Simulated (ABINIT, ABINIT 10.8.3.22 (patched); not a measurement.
# Completion of the band sum in GW: BP (P6_3mc)

Can a closure trick stand in for empty bands in GW on BP (P6_3mc)?

Calculated with ABINIT 10.8.3.22 (patched build); LDA and many-body steps on it, plane waves.

## (1) The structure

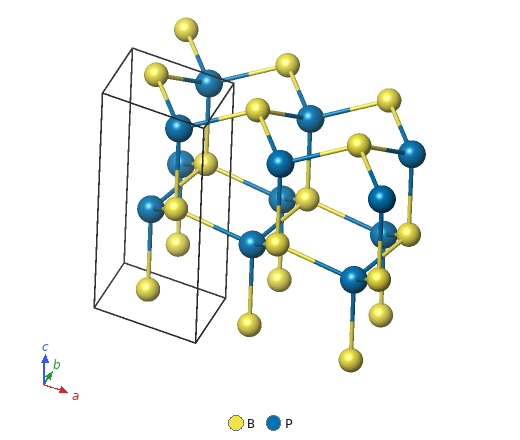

The starting structure, seen slightly off an axis (boron yellow, phosphorus blue). 3×2×1 cells are drawn. Some periodic images of atoms are drawn too.

The cell and positions are those that the Materials Project relaxed with its own functionals (PBE, PBE+U or r2SCAN), kept fixed. This is not the form that BP usually takes at ambient conditions.

## (2) Empty states on the mesh, 3×3×2 mesh, 61 bands

This step: ABINIT 10.8.3.22 (patched build); DFT, LDA, plane waves, norm-conserving pseudopotentials.

The sums over transitions need many empty states on a uniform mesh; this step solves for them.

The input, run.abi:

```
acell 3*1.0 Angstrom
rprim 
  3.188315636131 0.000000000018 0.000000000000
  -1.594157818081 2.761162336164 0.000000000000
  0.000000000000 0.000000000000 5.290073530000
ntypat 2
znucl 5 15
natom 4
typat 1 1 2 2
xred 
  0.666666666667 0.333333333333 0.500407340000
  0.333333333333 0.666666666667 0.000407340000
  0.666666666667 0.333333333333 0.874592660000
  0.333333333333 0.666666666667 0.374592660000
pp_dirpath "pseudos"
pseudos "B.upf, P.upf"
ecut 34
ngkpt 3 3 2
nshiftk 1
shiftk 0 0 0
kptopt 1
chksymbreak 0
iscf -2
irdden 1
istwfk *1
nband 61
nbdbuf 4
tolwfr 1e-09
nstep 60
prtvol 0
indata_prefix "in"
outdata_prefix "out"
tmpdata_prefix "tmp"
```

On the command line:

```
> abinit run.abi > log
```

Numbers of over 12 decimals in the logs are rounded to 6 here.

The log of the run:

```text
.Version 10.8.3.22 of ABINIT. v10.8.2 released Aug 2026.

 Symmetries : space group P6_3 m c (#186); Bravais hP (primitive hexag.)
[... echo of the input left out ...]
== DATASET  1 ==================================================================
-   mpi_nproc: 1, omp_nthreads: -1 (-1 if OMP is not activated)

--- !DatasetInfo
iteration_state: {dtset: 1, }
dimensions: {natom: 4, nkpt: 6, mband: 61, nsppol: 1, nspinor: 1, nspden: 1, mpw: 2994, }
cutoff_energies: {ecut:  34.0, pawecutdg:  -1.0, }
[...]
1.53774    1.53774    1.65910    1.65910    1.72045    1.72045    1.83988    1.83988
   1.87549    1.87637    1.97467    1.99807    1.99807    2.07131    2.07131    2.09222
   2.13332    2.13332    2.19532    2.19994    2.20024
 prteigrs : prtvol=0 or 1, do not print more k-points.

== END DATASET(S) ==============================================================
================================================================================

 -outvars: echo values of variables after computation  --------
            nband          61
             nkpt           6
          spgroup         186
 [... the other variables as echoed above ...]

 Calculation completed.
```

Run time: 21 s. Hardware: 1 MPI rank of Arm Neoverse V2, shared host; peak memory 0.07 GiB.

Numbers from this step:

```
gap                                                           : 0.9249 eV
k of the valence top                                          : 0, 0, 0
k of the conduction bottom                                    : 0.3333, 0.3333, 0
least direct gap                                              : 2.730 eV
k points computed                                             : 6
lowest point of the top converged band, above the valence top : 45.82 eV
```

On this mesh the gap is 0.925 eV.

The density comes from a self-consistent run that is not shown.

## (3) Screening, 3×3×2 mesh, 57 bands, screening to 122.5 eV

The RPA dielectric matrix is built and inverted for each q.

This step: RPA screening on LDA, plane waves, norm-conserving pseudopotentials.

run.abi: that of step 2 with these lines changed.

```diff
@@ -22,10 +22,11 @@
 chksymbreak 0
-iscf -2
-irdden 1
 istwfk *1
-nband 61
-nbdbuf 4
-tolwfr 1e-09
-nstep 60
-prtvol 0
+occopt 1
+irdwfk 1
+optdriver 3
+nband 57
+ecuteps 4.5
+inclvkb 2
+awtr 1
+symchi 1
 indata_prefix "in"
```

On the command line:

```
> abinit run.abi > log
```

The log of the run:

```text
.Version 10.8.3.22 of ABINIT. v10.8.2 released Aug 2026.

 Symmetries : space group P6_3 m c (#186); Bravais hP (primitive hexag.)
[... echo of the input left out ...]
== DATASET  1 ==================================================================
-   mpi_nproc: 1, omp_nthreads: -1 (-1 if OMP is not activated)

--- !DatasetInfo
iteration_state: {dtset: 1, }
dimensions: {natom: 4, nkpt: 6, mband: 57, nsppol: 1, nspinor: 1, nspden: 1, mpw: 2994, }
cutoff_energies: {ecut:  34.0, pawecutdg:  -1.0, }
electrons: {nelect:   1.60000000E+01, charge:   0.00000000E+00, occopt:   1.00000000E+00, tsmear:   1.00000000E-02, }

 SCREENING: Calculation of the susceptibility and dielectric matrices

 Based on a program developped by R.W. Godby, V. Olevano, G. Onida, and L. Reining.
 Incorporated in ABINIT by V. Olevano, G.-M. Rignanese, and M. Torrent.
.Using double precision arithmetic ; gwpc =  8

[... cell and pseudopotentials left out ...]
--------------------------------------------------------------------------------

 ==== K-mesh for the wavefunctions ====
 Number of points in the irreducible wedge :     6
[... list of points left out ...]
 Together with 12 symmetry operations and time-reversal symmetry
 yields    18 points in the full Brillouin Zone.

 ==== Q-mesh for the screening function ====
 Number of points in the irreducible wedge :     6
[... list of points left out ...]
 Together with 12 symmetry operations and time-reversal symmetry
 yields    18 points in the full Brillouin Zone.

 setmesh: FFT mesh size selected  =    20x   20x   36
          total number of points  =        14400

 vcoul_init : cutoff-mode = AUXILIARY_FUNCTION
 q-points for optical limit:   1
     1)      0.000010    0.000020    0.000030

- screening: taking advantage of time-reversal symmetry
- Maximum band index for partially occupied states nbvw = 8
- Remaining bands to be divided among processors   nbcw = 49
- Number of bands treated by each node ~49

 Number of electrons calculated from density =   16.0000; Expected =   16.0000
 average of density, n =  0.050911
 r_s =    1.6738
 omega_plasma =   21.7651 [eV]

 calculating chi0 at frequencies [eV] :
  1    0.000000E+00    0.000000E+00
  2    0.000000E+00    2.176506E+01

--------------------------------------------------------------------------------
  q-point number  1        q = ( 0.000000, 0.000000, 0.000000) [r.l.u.]
--------------------------------------------------------------------------------
[... chi0 elements left out ...]
 For q-point:  0.000010 0.000020 0.000030
  dielectric constant =  12.9286
  dielectric constant without local fields =  14.2844

  Average fulfillment of the sum rule on Im[epsilon] for q-point    1 :     69.45  [%]
[... wings left out ...]
  q-point number  2        q = ( 0.333333, 0.000000, 0.000000) [r.l.u.]
--------------------------------------------------------------------------------
[... chi0 elements left out ...]
  Average fulfillment of the sum rule on Im[epsilon] for q-point    2 :     76.50  [%]

 [... 4 further q-points ...]
```

Run time: 7.9 s. Hardware: 1 MPI rank; peak memory 0.15 GiB.

This step gave:

| Item | Value |
| --- | --- |
| ε∞ with local fields, on this mesh, along the program's q direction | 12.93 |
| the same without local fields | 14.28 |
| plasma frequency | 21.77 eV |
| plane waves in the screening matrix | 135 |

Local fields lower ε∞ by 9 %. On a Γ-centred mesh this coarse the value itself is usually too large, while a short band sum pulls it down.

## (4) 57 bands

The self-energy is evaluated for the states that the input lists, and the levels follow from it, in one-shot runs by the linearised quasiparticle equation.

This step: G0W0 on LDA, plane waves, norm-conserving pseudopotentials.

run.abi: that of step 3 with these lines changed.

```diff
@@ -25,8 +25,17 @@
 irdwfk 1
-optdriver 3
+optdriver 4
 nband 57
+gwcalctyp 0
+ecutsigx 34
+symsigma 1
+nkptgw 2
+kptgw 
+  0.0000000000 0.0000000000 0.0000000000
+  0.3333333333 0.3333333333 0.0000000000
+bdgw 
+  7 10
+  6 11
 ecuteps 4.5
-inclvkb 2
-awtr 1
-symchi 1
+irdscr 1
+ppmodel 1
 indata_prefix "in"
```

On the command line:

```
> abinit run.abi > log
```

The log of the run:

```text
.Version 10.8.3.22 of ABINIT. v10.8.2 released Aug 2026.

 Symmetries : space group P6_3 m c (#186); Bravais hP (primitive hexag.)
[... echo of the input left out ...]
== DATASET  1 ==================================================================
-   mpi_nproc: 1, omp_nthreads: -1 (-1 if OMP is not activated)

--- !DatasetInfo
iteration_state: {dtset: 1, }
dimensions: {natom: 4, nkpt: 6, mband: 57, nsppol: 1, nspinor: 1, nspden: 1, mpw: 2994, }
cutoff_energies: {ecut:  34.0, pawecutdg:  -1.0, }
electrons: {nelect:   1.60000000E+01, charge:   0.00000000E+00, occopt:   1.00000000E+00, tsmear:   1.00000000E-02, }

 SIGMA: Calculation of the GW corrections

 Based on a program developped by R.W. Godby, V. Olevano, G. Onida, and L. Reining.
 Incorporated in ABINIT by V. Olevano, G.-M. Rignanese, and M. Torrent.
.Using double precision arithmetic ; gwpc =  8

[... cell and pseudopotentials left out ...]
--------------------------------------------------------------------------------

 ==== K-mesh for the wavefunctions ====
 Number of points in the irreducible wedge :     6
[... list of points left out ...]
 Together with 12 symmetry operations and time-reversal symmetry
 yields    18 points in the full Brillouin Zone.

 ==== Q-mesh for screening function ====
 Number of points in the irreducible wedge :     6
[... list of points left out ...]
 Together with 12 symmetry operations and time-reversal symmetry
 yields    18 points in the full Brillouin Zone.

 vcoul_init : cutoff-mode = AUXILIARY_FUNCTION
 q-points for optical limit:   1
     1)      0.000010    0.000020    0.000030
 setmesh: FFT mesh size selected  =    27x   27x   54
          total number of points  =        39366

 Number of electrons calculated from density =   16.0000; Expected =   16.0000
 average of density, n =  0.050911
 r_s =    1.6738
 omega_plasma =   21.7651 [eV]

 === KS Band Gaps ===
  >>>> For spin  1
   Minimum direct gap =   2.7295 [eV], located at k-point      :   0.0000  0.0000  0.0000
   Fundamental gap    =   0.9250 [eV], Top of valence bands at :   0.0000  0.0000  0.0000
                                       Bottom of conduction at :   0.3333  0.3333  0.0000
 SIGMA fundamental parameters:
 PLASMON POLE MODEL  1
 number of plane-waves for SigmaX                 2973
 number of plane-waves for SigmaC and W            135
 number of plane-waves for wavefunctions          2973
 number of bands                                    57
 number of independent spin polarizations            1
 number of spinorial components                      1
 number of k-points in IBZ                           6
 number of q-points in IBZ                           6
 number of symmetry operations                      12
 number of k-points in BZ                           18
 number of q-points in BZ                           18
 number of frequencies for dSigma/dE                 9
 frequency step for dSigma/dE [eV]                0.25
 number of omega for Sigma on real axis              0
 max omega for Sigma on real axis  [eV]           0.00
 zcut for avoiding poles [eV]                     0.10

 EPSILON^-1 parameters (SCR file):
 dimension of the eps^-1 matrix on file            135
 dimension of the eps^-1 matrix used               135
 number of plane-waves for wavefunctions          2973
 number of bands                                    57
 number of q-points in IBZ                           6
 number of frequencies                               2
 number of real frequencies                          1
 number of imag frequencies                          1

 matrix elements of self-energy operator (all in [eV])

 Perturbative Calculation

--- !SelfEnergy_ee
iteration_state: {dtset: 1, }
kpoint     : [   0.000,    0.000,    0.000, ]
spin       : 1
KS_gap     :    2.730
QP_gap     :    3.545
Delta_QP_KS:    0.815
data: !SigmaeeData |
     Band     E0 <VxcDFT>   SigX SigC(E0)      Z dSigC/dE  Sig(E)    E-E0       E
        7   7.603 -13.385 -15.355   1.912   0.796  -0.255 -13.431  -0.046   7.557
        8   7.603 -13.385 -15.355   1.912   0.796  -0.255 -13.431  -0.046   7.557
        9  10.332 -11.841  -6.800  -4.079   0.800  -0.250 -11.071   0.770  11.102
       10  10.332 -11.841  -6.800  -4.079   0.800  -0.250 -11.071   0.770  11.102

--- !SelfEnergy_ee
iteration_state: {dtset: 1, }
kpoint     : [   0.333,    0.333,    0.000, ]
spin       : 1
KS_gap     :    5.738
QP_gap     :    6.631
Delta_QP_KS:    0.893
data: !SigmaeeData |
     Band     E0 <VxcDFT>   SigX SigC(E0)      Z dSigC/dE  Sig(E)    E-E0       E
        6   2.580 -12.132 -15.354   2.971   0.781  -0.280 -12.328  -0.196   2.384
        7   2.580 -12.132 -15.354   2.971   0.781  -0.280 -12.328  -0.196   2.384
        8   2.790 -12.129 -15.324   2.890   0.781  -0.280 -12.367  -0.238   2.551
        9   8.528 -10.277  -5.701  -3.775   0.818  -0.223  -9.622   0.655   9.183
       10  14.875 -12.471  -5.829  -5.359   0.776  -0.289 -11.476   0.995  15.871
       11  14.875 -12.471  -5.829  -5.359   0.776  -0.289 -11.476   0.995  15.871

== END DATASET(S) ==============================================================
================================================================================

 -outvars: echo values of variables after computation  --------
           etotal      0.0000000000E+00
            nband          57
             nkpt           6
          spgroup         186
 [... the other variables as echoed above ...]

 Calculation completed.
```

Wall time 5 s (1 MPI rank); peak memory 0.15 GiB.

This step gave:

```yaml
g0w0_gap_on_the_points_computed: 1.626 eV
starting_gap_on_the_mesh: 0.9249 eV
k_of_the_valence_top: 0, 0, 0
k_of_the_conduction_bottom: 0.3333, 0.3333, 0
z_at_the_valence_top: 0.796
z_at_the_conduction_bottom: 0.818
least_direct_g0w0_gap_on_the_computed_points: 3.545 eV
```

The gap on the mesh goes from 0.92 eV to 1.63 eV, a correction of +0.70 eV.

## (5) Screening, 3×3×2 mesh, 16 bands, screening to 122.5 eV

This step: RPA screening on LDA, plane waves, norm-conserving pseudopotentials.

run.abi: that of step 4 with these lines changed.

```diff
@@ -25,17 +25,8 @@
 irdwfk 1
-optdriver 4
-nband 57
-gwcalctyp 0
-ecutsigx 34
-symsigma 1
-nkptgw 2
-kptgw 
-  0.0000000000 0.0000000000 0.0000000000
-  0.3333333333 0.3333333333 0.0000000000
-bdgw 
-  7 10
-  6 11
+optdriver 3
+nband 16
 ecuteps 4.5
-irdscr 1
-ppmodel 1
+inclvkb 2
+awtr 1
+symchi 1
 indata_prefix "in"
```

On the command line:

```
> abinit run.abi > log
```

The log of the run:

```text
.Version 10.8.3.22 of ABINIT. v10.8.2 released Aug 2026.

 Symmetries : space group P6_3 m c (#186); Bravais hP (primitive hexag.)
[... echo of the input left out ...]
== DATASET  1 ==================================================================
-   mpi_nproc: 1, omp_nthreads: -1 (-1 if OMP is not activated)

--- !DatasetInfo
iteration_state: {dtset: 1, }
dimensions: {natom: 4, nkpt: 6, mband: 16, nsppol: 1, nspinor: 1, nspden: 1, mpw: 2994, }
cutoff_energies: {ecut:  34.0, pawecutdg:  -1.0, }
electrons: {nelect:   1.60000000E+01, charge:   0.00000000E+00, occopt:   1.00000000E+00, tsmear:   1.00000000E-02, }

 SCREENING: Calculation of the susceptibility and dielectric matrices

 Based on a program developped by R.W. Godby, V. Olevano, G. Onida, and L. Reining.
 Incorporated in ABINIT by V. Olevano, G.-M. Rignanese, and M. Torrent.
.Using double precision arithmetic ; gwpc =  8

[... cell and pseudopotentials left out ...]
--------------------------------------------------------------------------------

 ==== K-mesh for the wavefunctions ====
 Number of points in the irreducible wedge :     6
[... list of points left out ...]
 Together with 12 symmetry operations and time-reversal symmetry
 yields    18 points in the full Brillouin Zone.

 ==== Q-mesh for the screening function ====
 Number of points in the irreducible wedge :     6
[... list of points left out ...]
 Together with 12 symmetry operations and time-reversal symmetry
 yields    18 points in the full Brillouin Zone.

 setmesh: FFT mesh size selected  =    20x   20x   36
          total number of points  =        14400

 vcoul_init : cutoff-mode = AUXILIARY_FUNCTION
 q-points for optical limit:   1
     1)      0.000010    0.000020    0.000030

- screening: taking advantage of time-reversal symmetry
- Maximum band index for partially occupied states nbvw = 8
- Remaining bands to be divided among processors   nbcw = 8
- Number of bands treated by each node ~8

 Number of electrons calculated from density =   16.0000; Expected =   16.0000
 average of density, n =  0.050911
 r_s =    1.6738
 omega_plasma =   21.7651 [eV]

 calculating chi0 at frequencies [eV] :
  1    0.000000E+00    0.000000E+00
  2    0.000000E+00    2.176506E+01

--------------------------------------------------------------------------------
  q-point number  1        q = ( 0.000000, 0.000000, 0.000000) [r.l.u.]
--------------------------------------------------------------------------------
[... chi0 elements left out ...]
 For q-point:  0.000010 0.000020 0.000030
  dielectric constant =  12.7607
  dielectric constant without local fields =  14.0831

  Average fulfillment of the sum rule on Im[epsilon] for q-point    1 :     25.80  [%]
[... wings left out ...]
  q-point number  2        q = ( 0.333333, 0.000000, 0.000000) [r.l.u.]
--------------------------------------------------------------------------------
[... chi0 elements left out ...]
  Average fulfillment of the sum rule on Im[epsilon] for q-point    2 :     35.36  [%]

 [... 4 further q-points ...]
```

Wall time 2.6 s (1 MPI rank); peak memory 0.11 GiB.

This step gave:

```
ε∞ with local fields, on this mesh, along the program's q direction : 12.76
the same without local fields                                       : 14.08
plasma frequency                                                    : 21.77 eV
plane waves in the screening matrix                                 : 135
```

[end of part 1 of 2]

[Paths, hosts, dates, memory and timing lines, banners, echoed tables and standing remarks are left out of the program output.]

[Logs are printed without paths, hosts, clocks, repeated set-up lines and the standing remarks that a program may print on its own settings, such as how far it seeks lower states.]

[Runs of the session that timed out or met a known fault of the program may be left out.]

[Hosts, paths, dates, database ids (printed as entryN), source tags and the programs' standing remarks are cut or masked in the printed files.]

[G0W0 gaps are taken among the corrected bands and points alone; a level outside them can change the order at an edge.]

[Where the unnamed code stands beside ABINIT at settings called matched, ABINIT's density can come from a denser mesh and the files from another edition; pairs whose starting gaps differed by over 0.03 eV were left out, so agreement reads better than it is.]
